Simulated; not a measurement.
# Phonons of ScS (Fm-3m) against volume

Wanted: mode Grüneisen parameters of ScS (Fm-3m).

Main program and level: unnamed code; DFT PBEsol, scalar-relativistic, plane waves, PAW; PAW set soft_1.

The database entry behind the starting cell differs from later determinations by our own check (about 0.5 % short, Sc-poor sample), so it need not match the best structure at ambient conditions.

### 1. The starting structure

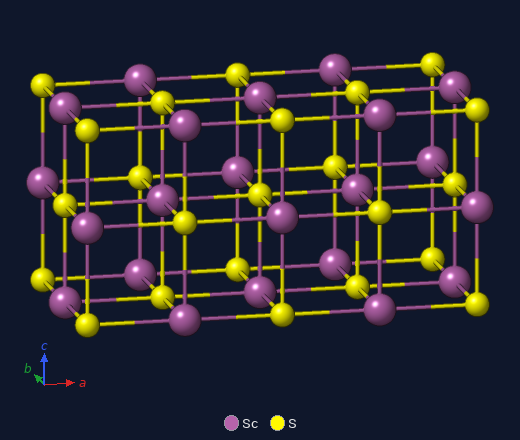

Start, viewed slightly off an axis; scandium purple, sulfur yellow. 2×1×1 cells are drawn. This picture shows the conventional cell, with its axes. Some periodic images of atoms are drawn too.

As a file:

```cif
data_structure
_symmetry_space_group_name_H-M 'Fm-3m'
_symmetry_Int_Tables_number 225
_cell_length_a 5.1465
_cell_length_b 5.1465
_cell_length_c 5.1465
_cell_angle_alpha 90.000
_cell_angle_beta 90.000
_cell_angle_gamma 90.000
_cell_volume 136.31
loop_
_atom_site_label
_atom_site_type_symbol
_atom_site_symmetry_multiplicity
_atom_site_Wyckoff_symbol
_atom_site_fract_x
_atom_site_fract_y
_atom_site_fract_z
_atom_site_occupancy
Sc1 Sc 4 b 0.50000 0.00000 0.00000 1
S1 S 4 a 0.00000 0.00000 0.00000 1
```

### 2. Response at finite wavevector

The cell comes from relaxations at this level that are not shown. Stability and thermal properties need the whole zone. Linear response on a 4×4×4 q mesh gives force constants as far as a supercell of that size would.

input.yaml reads:

```yaml
crystal:
  lattice:
    - [0.0, 2.5732567239, 2.5732567239]
    - [2.5732567239, 0.0, 2.5732567239]
    - [2.5732567239, 2.5732567239, 0.0]
  atoms:
    - { symbol: Sc, position: [0.5, 0.5, 0.5] }
    - { symbol: S, position: [0.0, 0.0, 0.0] }
kpoints:
  mp_grid: { grid: [16, 16, 16] }
hamiltonian:
  xc: pbesol
  pseudopotentials: { kind: paw, paw: { folder: soft_1 }, xc_functional: pbe }
scf:
  occupations: { method: methfessel_paxton, width: 0.2 }
output:
  eigenvalues: true
phonons:
  method: dfpt
  qmesh: [4, 4, 4]
  temperatures: { t_max: 1000, t_step: 50 }
  qpath:
    path:
      - [[0.0, 0.0, 0.0], [0.5, 0.0, 0.5], [0.625, 0.25, 0.625]]
      - [[0.375, 0.375, 0.75], [0.0, 0.0, 0.0], [0.5, 0.5, 0.5], [0.5, 0.25, 0.75], [0.5, 0.0, 0.5]]
    npoints: 10
```

The run is started by

```
dft run input.yaml --threads 4 --pin off --max-ram 10240MiB --backend cpu --events-out ev --progress --plain --runs-dir out
```

Numbers of over 12 decimals in the logs are rounded to 6 here.

What it wrote:

```text
Engine: dft, x86_64-unknown-linux-gnu
Pseudopotentials: kind: paw
Pseudopotential: Sc, paw, valence charge 11, recommended cutoff 420 eV (normal), soft_1/Sc.paw
Pseudopotential: S, paw, valence charge 6, recommended cutoff 420 eV (normal), soft_1/S.paw
Functional definition: PBEsol
  exchange = pbesol_x
  correlation = pbesol_c
Crystal: 2 atoms, lattice volume = 34.078 Å³
Basis set: ecut = 420 eV, 645 PW (Γ), exchange–correlation on 50×50×50 points (8 copies of the dense FFT grid, shifted against one another)
Bands: 13, of which v1, the nominal top of the filled ones, is band 9 counted from 1 (8 counted from 0)
Symmetry: 48 space group operations
k-points: 145 of 4096
Non-local potential: Sc, projectors of the file, l = 0: 3, l = 1: 2, l = 2: 3, l = 3: 1
Non-local potential: S, projectors of the file, l = 0: 2, l = 1: 2, l = 2: 1
PAW form: soft (Blöchl's): semilocal exchange-correlation on the pseudo side does not see the compensation charge
PAW frozen core: Sc, regenerated for the run's functional, and the local potential with it (the file was generated under x = pbe(κ = 0.804, μ = 0.219515), c = pbe(β = 0.066725))
PAW frozen core: S, regenerated for the run's functional, and the local potential with it (the file was generated under x = pbe(κ = 0.804, μ = 0.219515), c = pbe(β = 0.066725))
PAW one-centre angular grid: Sc, 590 points (default); XC on 64 Gauss nodes
PAW one-centre angular grid: S, 110 points (default); XC on 64 Gauss nodes
Initial density: superposition of atomic densities (chi_scale 0.1, normalization cell, long waves kept (reshape's long-wave potential 0.00 eV rms))
Initial wavefunctions: pseudopotential atomic-orbital guess
Functional: x = pbesol(κ = 0.804, μ = 0.123457), c = pbesol(β = 0.046)
SCF iter   1: F=—  HF=-3000.384435 eV  |F-HF|=—  |Δ(HF+E_count)|=         —  Δρ=3.09e-2  dr2=3.94e-1  ethr=3.10e-3  ⟨swp⟩=6.0  Hψ=24646  notcnv=0
automatic band count: the SCF goes on with 17 bands, as 13 were too few: the levels above may hold too much charge
preconditioner: auto → none  [metal: Δε(μ)=0.008 eV  Ē_g=11.069 eV  σ=0.200 eV  W_gap=0.03  n_scr=8 (ndim 8)  ℏωp=19.1 eV  f_vac=0.000  D(μ)=1.07/eV (n_scr^D=8)  sad-step TF]
SCF iter   2: F=—  HF=-3000.330105 eV  |F-HF|=—  |Δ(HF+E_count)|=   5.43e-2  S|Δr|=    0.00e0  Δρ=1.97e-2  dr2=1.82e-1  ethr=2.32e-3  ⟨swp⟩=1.8  Hψ=3838  notcnv=0  defer=26
SCF iter   3: F=—  HF=-3000.284172 eV  |F-HF|=—  |Δ(HF+E_count)|=   4.59e-2  S|Δr|=    0.00e0  Δρ=3.12e-3  dr2=4.19e-3  ethr=1.07e-3  ⟨swp⟩=2.6  Hψ=3443  notcnv=0  defer=27
SCF iter   4: F=—  HF=-3000.282654 eV  |F-HF|=—  |Δ(HF+E_count)|=   1.52e-3  S|Δr|=    0.00e0  Δρ=5.56e-4  dr2=1.17e-4  ethr=2.47e-5  ⟨swp⟩=2.6  Hψ=4051  notcnv=0  defer=178
SCF iter   5: F=—  HF=-3000.282623 eV  |F-HF|=—  |Δ(HF+E_count)|=   3.03e-5  S|Δr|=    0.00e0  Δρ=1.11e-4  dr2=3.69e-6  ethr=6.89e-7  ⟨swp⟩=2.1  Hψ=2637  notcnv=0  defer=178
SCF iter   6: F=—  HF=-3000.282621 eV  |F-HF|=—  |Δ(HF+E_count)|=   1.95e-6  S|Δr|=    0.00e0  Δρ=4.87e-6  dr2=5.45e-9  ethr=2.17e-8  ⟨swp⟩=2.2  Hψ=3208  notcnv=0  defer=178
SCF iter   7: F=—  HF=-3000.282621 eV  |F-HF|=—  |Δ(HF+E_count)|=   3.09e-8  S|Δr|=    0.00e0  Δρ=4.19e-7  dr2=4.61e-11  ethr=3.21e-11  ⟨swp⟩=2.4  Hψ=3612  notcnv=0  defer=364
SCF iter   8: F=-3000.282621 eV  HF=-3000.282621 eV  |F-HF|=1.36e-12  |Δ(HF+E_count)|=  1.64e-11  S|Δr|=    0.00e0  Δρ=7.33e-8  dr2=2.29e-12  ethr=1.00e-12  ⟨swp⟩=10.7  Hψ=12055  notcnv=0
SCF 1 converged in 8 iterations: F = -3000.282621 eV  dr2 = 2.29e-12
  greatest PAW one-centre occupation: 0.998 electrons in one spin orbital (limit 2), on the Sc atom at site 0 (counted from 0), in its partial waves of l = 0
phonons: the bands overlap, so this run is a metal and interpolates without the dipole-dipole term. If the crystal is really an insulator or semiconductor, its LO-TO splitting is missing
NSCF: frozen V_eff on 145 k-points
NSCF: frozen V_eff on 349 k-points
DFPT response loops at q = (0, 0, 0) (fractional): preconditioner auto → Kerker (q_TF=auto, 2.430 Å⁻¹) (partly filled bands, converged f_vac=0.000); β = 1.00, the filter's whole step (`scf.mixing.beta` (0.50) is not read by the response loops under this deck's `scf.mixing.preconditioner`; to damp them name `kerker` or `kerker_dos`, under which they read `scf.mixing.beta`, and type it under 1.00, their step now; both keys bind the ground state too); Broyden in place of MSR1
NSCF: frozen V_eff on 4352 k-points
DFPT response loops at q = (0, 0, 0.25) (fractional): mixed as the last ones told, above
NSCF: frozen V_eff on 2196 k-points
DFPT response loops at q = (0, 0, -0.5) (fractional): mixed as the last ones told, above
NSCF: frozen V_eff on 2320 k-points
DFPT response loops at q = (0, 0.25, 0.25) (fractional): mixed as the last ones told, above
NSCF: frozen V_eff on 8192 k-points
DFPT response loops at q = (0, 0.25, -0.5) (fractional): mixed as the last ones told, above
NSCF: frozen V_eff on 4352 k-points
DFPT response loops at q = (0, 0.25, -0.25) (fractional): mixed as the last ones told, above
NSCF: frozen V_eff on 1242 k-points
DFPT response loops at q = (0, -0.5, -0.5) (fractional): mixed as the last ones told, above
NSCF: frozen V_eff on 2320 k-points
DFPT response loops at q = (0.25, -0.5, -0.25) (fractional): mixed as the last ones told, above
SCF converged after 8 iterations
Stability not checked: this state was not tested for a lower state beside it, because cold or Methfessel-Paxton smearing, or corrected tetrahedra, fill the levels in a way that the test cannot read (fill_not_monotonic; see scf.lower_state_search)
Free energy (F): -3000.282621 eV
Harris-Foulkes:  -3000.282621 eV  (|F-HF|=1.36e-12)
Internal energy: -3000.282928 eV  (E = F + TS)
E sigma→0 (E₀):  -3000.282698 eV
Entropy (-TS):   0.000307 eV (0.153 meV/atom)
Fermi energy:    12.437049 eV
--- Per-component energies (eV) ---
  E_band       = -123.273122
  E_kinetic    = 318.828658
  E_local      = -860.468174  (includes V_loc(G=0)·N_el)
  E_nonlocal   = 177.250219
  E_hartree    = 307.442288
  E_xc         = -176.040766
  E_vxc        = -191.595518  (∫ρ·V_xc dr)
  E_paw        = -1559.239614  (= ΣΔE_a)
  E_vpaw       = -182.172885  (= ΣTr[D̂ρ^β])
  E_aug_tail   = 0.000037  (compensation charges beyond the density's cutoff)
  E_ewald      = -1208.246552
  E_core_change = 0.190975  (= ΣΔE_core)
  E_smearing   = 0.000307  (= −TS)
  E_closure    = 0.000000  (closes the sum)
  Σ components = -3000.282621   (vs F -3000.282621, Δ=0.00e0)
--- Band table (eV; the first three rows and the last of 145) ---
  k-point 0: bands = [... 5 lower, 9.4903, 9.4903, 9.4903, 12.0807, 12.0807, 12.0807, 12.6072, 12.6072, ... 4 higher]
  k-point 1: bands = [... 5 lower, 9.1846, 9.3348, 9.3348, 12.1600, 12.1600, 12.1808, 12.8039, 12.8039, ... 4 higher]
  k-point 2: bands = [... 5 lower, 8.4704, 8.9729, 8.9729, 12.3518, 12.3518, 12.3637, 13.3296, 13.3296, ... 4 higher]
  k-point 144: bands = [... 5 lower, 6.6215, 6.6215, 6.9816, 13.2387, 13.2387, 14.4048, 14.8218, 14.8649, ... 4 higher]
--- Phonons (Γ-DFPT): 2 representative perturbations + reference (Σ response iterations 6) ---
  ASR residual: 5.566e-5 → 0.000e0 eV/Å²; symmetrization residual: 1.622e-6 eV/Å²
  ASR residual per site (eV/Å²): 3.52e-5 5.57e-5
  Γ frequencies (cm⁻¹): 0.00 0.00 0.00 326.14 326.14 326.14
--- Phonons (arbitrary-q DFPT): 8 irreducible q on the 4×4×4 mesh ---
  q = [0.0000, 0.0000, 0.0000] (star 1, of the zone-centre solve; hermiticity 4.43e-7, symmetrization 4.66e-13): -0.00 -0.00 -0.00 326.14 326.14 326.14
  q = [0.0000, 0.0000, 0.2500] (star 8, 2 solved perturbations on 2176 of 4096 k-point pairs; hermiticity 3.76e-8, symmetrization 5.85e-13): 126.43 126.43 158.48 316.67 316.67 320.82
  q = [0.0000, 0.0000, -0.5000] (star 4, 2 solved perturbations on 1098 of 4096 k-point pairs; hermiticity 5.85e-14, symmetrization 1.17e-13): 87.15 189.52 189.52 283.78 283.78 321.72
  q = [0.0000, 0.2500, 0.2500] (star 6, 4 solved perturbations in 3616 linear systems a pass and spin channel, the states on 1160 of 4096 k-point pairs; hermiticity 3.86e-7, symmetrization 1.48e-13): 91.29 91.29 182.77 299.84 327.39 327.39
  q = [0.0000, 0.2500, -0.5000] (star 24, 4 solved perturbations in 12544 linear systems a pass and spin channel, the states on 4096 of 4096 k-point pairs; hermiticity 3.15e-7, symmetrization 1.71e-13): 122.53 151.23 157.73 314.11 315.20 324.52
  q = [0.0000, 0.2500, -0.2500] (star 12, 4 solved perturbations in 6672 linear systems a pass and spin channel, the states on 2176 of 4096 k-point pairs; hermiticity 4.46e-7, symmetrization 9.01e-14): 119.15 152.00 179.43 286.49 308.28 327.36
  q = [0.0000, -0.5000, -0.5000] (star 3, 4 solved perturbations in 1940 linear systems a pass and spin channel, the states on 621 of 4096 k-point pairs; hermiticity 6.93e-7, symmetrization 7.90e-14): 115.70 115.70 124.24 325.83 325.83 337.79
  q = [0.2500, -0.5000, -0.2500] (star 6, 4 solved perturbations in 3498 linear systems a pass and spin channel, the states on 1160 of 4096 k-point pairs; hermiticity 5.61e-7, symmetrization 1.43e-13): 128.66 128.66 152.79 293.61 330.33 330.33
  sum rule: each row above includes the acoustic sum rule's correction from the zone centre's row sums; it moved no ω² by more than (0.69 cm⁻¹)²
  mesh force constants: q→R imaginary residual 4.89e-18; ASR residual 5.566e-5 → 0.000e0 eV/Å²; symmetrization residual 1.243e-14 eV/Å²
  interpolated dispersion: 62 rows × 6 modes
  density of states and harmonic sums: on the 24×24×24 q-mesh, interpolated from the force constants of a 4×4×4 supercell (no non-analytic term)
  largest difference from the sums on the solved wave vectors: F 9.89e-3 eV, S 1.39e-5 and C_V 4.02e-6 eV/K
  zero-point energy: 0.084617 eV/cell   skipped modes (ω ≤ 0): 3   left out of the sums: 3.62e-5 of the cell's modes: C_V's classical limit lies that fraction below 3 k_B per atom; for a crystal, a wire or a layer, F and S can be off by more, and a phonons.interpolated_qmesh denser along its periods is the remedy for the sampling
```

Run time: 6.4 min. Hardware: 4 threads of Intel Xeon Platinum 8259CL at 2.50GHz (Skylake/Cascade Lake), shared host; peak memory 4.8 GiB; 24 min of CPU time.

In the SCF lines HF is the Harris–Foulkes energy and dr2 the Hartree energy of the density residual, in eV; the loop may stop once dr2 is under the threshold and the program's other checks hold. Hψ counts applications of the Hamiltonian.

This step gave:

```yaml
volume_per_atom: 17.04 Å³
gap_on_the_k_mesh: 0 eV
sum_rule_residual_before_enforcement: 5.57e-5 eV/Å²
lowest_frequency_on_the_path: 0 cm⁻¹
point_group: m-3m
highest_frequency_on_the_path_or_at_a_solved_wavevector: 337.8 cm⁻¹
mean_frequency: 227.5 cm⁻¹
debye_temperature_second_moment: 455 K
logarithmic_mean_frequency: 207.5 cm⁻¹
highest_optical_mode_at_the_zone_centre_no_lo_to_term: 326.1 cm⁻¹
lowest_optical_zone_centre_mode: 326.1 cm⁻¹
lowest_mode_on_the_q_mesh_acoustic_modes_at_gamma_apart: 87.15 cm⁻¹
zero_point_energy_per_atom: 42.31 meV
heat_capacity_at_300_k: 22.34 J/(mol atoms K)
vibrational_entropy_at_300_k: 26.43 J/(mol atoms K)
edges_of_the_widest_gap_between_branches_on_path_and_mesh: 189.5, 283.8 cm⁻¹
```

Frequencies (cm⁻¹) solved at each irreducible wavevector; negative means imaginary. Frequencies by wavevector, by row:

```csv
q in reciprocal lattice units,star,mode 1,mode 2,mode 3,mode 4,mode 5,mode 6
0 0 0,1,0,0,0,326.1,326.1,326.1
0 0 0.25,8,126.4,126.4,158.5,316.7,316.7,320.8
0 0 -0.5,4,87.2,189.5,189.5,283.8,283.8,321.7
0 0.25 0.25,6,91.3,91.3,182.8,299.8,327.4,327.4
0 0.25 -0.5,24,122.5,151.2,157.7,314.1,315.2,324.5
0 0.25 -0.25,12,119.2,152,179.4,286.5,308.3,327.4
0 -0.5 -0.5,3,115.7,115.7,124.2,325.8,325.8,337.8
0.25 -0.5 -0.25,6,128.7,128.7,152.8,293.6,330.3,330.3
```

Symmetry leaves 8 wavevectors to solve. The lowest mode among them, the acoustic zeros apart, lies at q = (0, 0, -0.5) and is real, 87.2 cm⁻¹.

### 3. Relaxing at another volume, volume ratio 0.97

The volume is scaled by 0.97 and held; symmetry leaves nothing to relax, so this is a single point. The modes can then be followed against volume.

input.yaml, the sections that differ from step 2:

```yaml
crystal:
  lattice:
    - [0.0, 2.5472624545, 2.5472624545]
    - [2.5472624545, 0.0, 2.5472624545]
    - [2.5472624545, 2.5472624545, 0.0]
  atoms:
    - { symbol: Sc, position: [0.5, 0.5, 0.5] }
    - { symbol: S, position: [0.0, 0.0, 0.0] }
output:
  forces: true
  stress: true
  eigenvalues: true
  write_density: true
  write_potential: true
  elf: true
  volumetric_format: npy
# kpoints, hamiltonian, scf: as in step 2
# phonons: removed
```

What it wrote:

```text
[...]
Crystal: 2 atoms, lattice volume = 33.056 Å³
Basis set: ecut = 420 eV, 645 PW (Γ), exchange–correlation on 50×50×50 points (8 copies of the dense FFT grid, shifted against one another)
Bands: 13, of which v1, the nominal top of the filled ones, is band 9 counted from 1 (8 counted from 0)
Symmetry: 48 space group operations
[...]
k-points: 145 of 4096
[...]
k-point 0: bands = [... 5 lower, 9.9433, 9.9433, 9.9433, 12.4789, 12.4789, 12.4789, 13.0325, 13.0325, ... 4 higher]
  k-point 1: bands = [... 5 lower, 9.6265, 9.7757, 9.7757, 12.5626, 12.5626, 12.5882, 13.2424, 13.2424, ... 4 higher]
  k-point 2: bands = [... 5 lower, 8.8897, 9.3904, 9.3904, 12.7629, 12.7629, 12.7870, 13.7986, 13.7986, ... 4 higher]
  k-point 144: bands = [... 5 lower, 6.9812, 6.9812, 7.3377, 13.7018, 13.7018, 14.9239, 15.3631, 15.4306, ... 4 higher]
[key lines of the parts left out:]
SCF converged after 7 iterations
Free energy (F): -3000.271450 eV
Fermi energy:    12.860340 eV
P = ⅓ Tr σ = 3.5920 GPa (35.920 kbar)
```

It took 1.9 s on 4 threads; peak memory 0.44 GiB.

This run has no spin polarisation although its electron count is odd.

Numbers from this step:

* pressure: 3.592 GPa
* volume per atom: 16.53 Å³

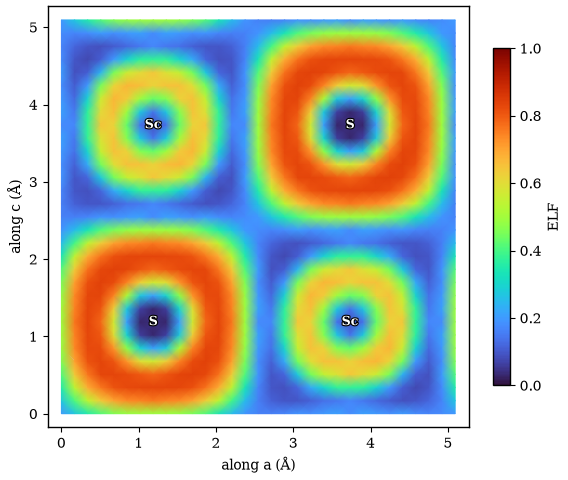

ELF in the ac plane of the conventional cell at fractional y = 0.000, with atoms of Sc and S within 0.2 Å of it. It is the smooth field of the valence electrons, not physical close to the nuclei. The map starts off the cell's origin, so that atoms lie inside it.

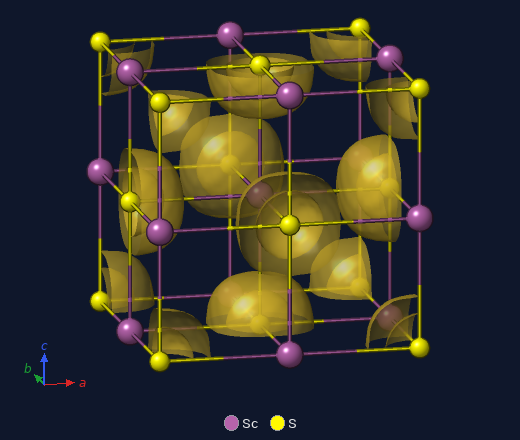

Surface of ELF = 0.77.

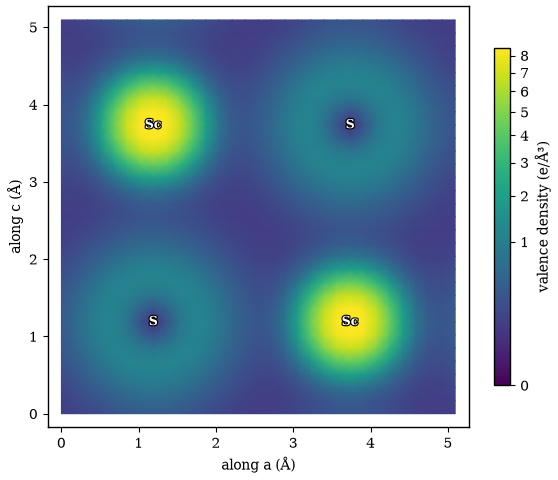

Valence density in the ac plane of the conventional cell at fractional y = 0.000, with atoms of Sc and S within 0.2 Å of it. It is the smooth field of the valence electrons, not physical close to the nuclei. The map starts off the cell's origin, so that atoms lie inside it. The colour scale is stretched toward low values.

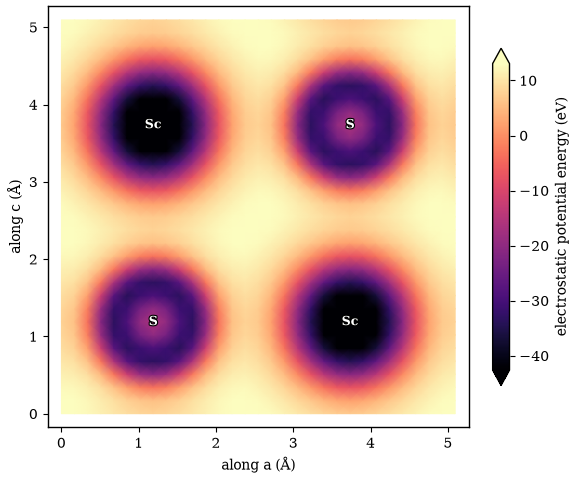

Electrostatic potential energy in the ac plane of the conventional cell at fractional y = 0.000, with atoms of Sc and S within 0.2 Å of it. With pseudopotentials it is smooth inside the atoms' cores, unlike the true potential. The map starts off the cell's origin, so that atoms lie inside it.

### 4. Phonons at the other volume, volume ratio 0.97

The phonons are repeated at this volume on the same k and q meshes.

input.yaml, the sections that differ from step 3:

```yaml
output:
  eigenvalues: true
phonons:
  method: dfpt
  qmesh: [4, 4, 4]
  temperatures: { t_max: 1000, t_step: 50 }
  qpath:
    path:
      - [[0.0, 0.0, 0.0], [0.5, 0.0, 0.5], [0.625, 0.25, 0.625]]
      - [[0.375, 0.375, 0.75], [0.0, 0.0, 0.0], [0.5, 0.5, 0.5], [0.5, 0.25, 0.75], [0.5, 0.0, 0.5]]
    npoints: 10
# crystal, kpoints, hamiltonian, scf: as in step 3
```

What it wrote:

```text
[...]
Crystal: 2 atoms, lattice volume = 33.056 Å³
Basis set: ecut = 420 eV, 645 PW (Γ), exchange–correlation on 50×50×50 points (8 copies of the dense FFT grid, shifted against one another)
Bands: 13, of which v1, the nominal top of the filled ones, is band 9 counted from 1 (8 counted from 0)
Symmetry: 48 space group operations
k-points: 145 of 4096
[...]
SCF iter   1: F=—  HF=-3000.373273 eV  |F-HF|=—  |Δ(HF+E_count)|=         —  Δρ=3.10e-2  dr2=3.83e-1  ethr=3.10e-3  ⟨swp⟩=6.0  Hψ=24596  notcnv=0
[...]
SCF iter   8: F=-3000.271450 eV  HF=-3000.271450 eV  |F-HF|=4.55e-13  |Δ(HF+E_count)|=  5.05e-11  S|Δr|=    0.00e0  Δρ=3.78e-8  dr2=5.53e-13  ethr=1.00e-12  ⟨swp⟩=10.7  Hψ=12515  notcnv=0
SCF 1 converged in 8 iterations: F = -3000.271450 eV  dr2 = 5.53e-13
[...]
NSCF: frozen V_eff on 145 k-points
[...]
SCF converged after 8 iterations
[...]
Free energy (F): -3000.271450 eV
[...]
Internal energy: -3000.271665 eV  (E = F + TS)
E sigma→0 (E₀):  -3000.271504 eV
Entropy (-TS):   0.000215 eV (0.107 meV/atom)
Fermi energy:    12.860351 eV
[...]
--- Band table (eV; the first three rows and the last of 145) ---
  k-point 0: bands = [... 5 lower, 9.9433, 9.9433, 9.9433, 12.4789, 12.4789, 12.4789, 13.0325, 13.0325, ... 4 higher]
  k-point 1: bands = [... 5 lower, 9.6265, 9.7757, 9.7757, 12.5626, 12.5626, 12.5882, 13.2424, 13.2424, ... 4 higher]
  k-point 2: bands = [... 5 lower, 8.8897, 9.3904, 9.3904, 12.7629, 12.7629, 12.7870, 13.7986, 13.7986, ... 4 higher]
  k-point 144: bands = [... 5 lower, 6.9812, 6.9812, 7.3377, 13.7018, 13.7018, 14.9239, 15.3631, 15.4306, ... 4 higher]
[...]
ASR residual: 1.706e-5 → 0.000e0 eV/Å²; symmetrization residual: 2.086e-6 eV/Å²
  ASR residual per site (eV/Å²): 2.63e-7 1.71e-5
  Γ frequencies (cm⁻¹): 0.00 0.00 0.00 346.06 346.06 346.06
--- Phonons (arbitrary-q DFPT): 8 irreducible q on the 4×4×4 mesh ---
[...]
interpolated dispersion: 62 rows × 6 modes
[...]
```

It took 6.2 min on 4 threads; peak memory 4.7 GiB.

Numbers from this step:

- sum-rule residual before enforcement: 1.71e-5 eV/Å²
- highest frequency on the path or at a solved wavevector: 359.1 cm⁻¹
- mean frequency: 240.6 cm⁻¹
- Debye temperature (second moment): 481 K
- logarithmic mean frequency: 219.2 cm⁻¹
- highest optical mode at the zone centre (no LO-TO term): 346.1 cm⁻¹
- lowest optical zone-centre mode: 346.1 cm⁻¹
- lowest mode on the q mesh (acoustic modes at Γ apart): 92.05 cm⁻¹
- zero-point energy per atom: 44.75 meV
- heat capacity at 300 K: 22.06 J/(mol atoms K)
- vibrational entropy at 300 K: 25.22 J/(mol atoms K)
- edges of the widest gap between branches, on path and mesh: 202.5, 298.5 cm⁻¹

Frequencies (cm⁻¹) solved at each irreducible wavevector; negative means imaginary. Frequencies by wavevector, by row:

```csv
q in reciprocal lattice units,star,mode 1,mode 2,mode 3,mode 4,mode 5,mode 6
0 0 0,1,0,0,0,346.1,346.1,346.1
0 0 0.25,8,134.2,134.2,166.5,334.9,334.9,339.2
0 0 -0.5,4,110.5,202.5,202.5,298.5,298.5,336.8
0 0.25 0.25,6,92,92,197.3,314.9,347.9,347.9
0 0.25 -0.5,24,130.8,158.6,166.1,332.6,334.1,343
0 0.25 -0.25,12,120.1,167.4,193,301.2,323.2,348.4
0 -0.5 -0.5,3,117.6,117.6,127.1,346.6,346.6,359.1
0.25 -0.5 -0.25,6,130.7,130.7,167.8,308.4,351.5,351.5
```

The highest optical mode at the zone centre (no LO-TO term) is 346.1 cm⁻¹, +19.9 cm⁻¹ against the base run.

(Part 1 of 2 ends here.)

[Logs are printed without paths, hosts, clocks, repeated set-up lines and the standing remarks that a program may print on its own settings, such as how far it seeks lower states.]

[Hosts, paths, dates, database ids (printed as entryN), source tags and the programs' standing remarks are cut or masked in the printed files.]
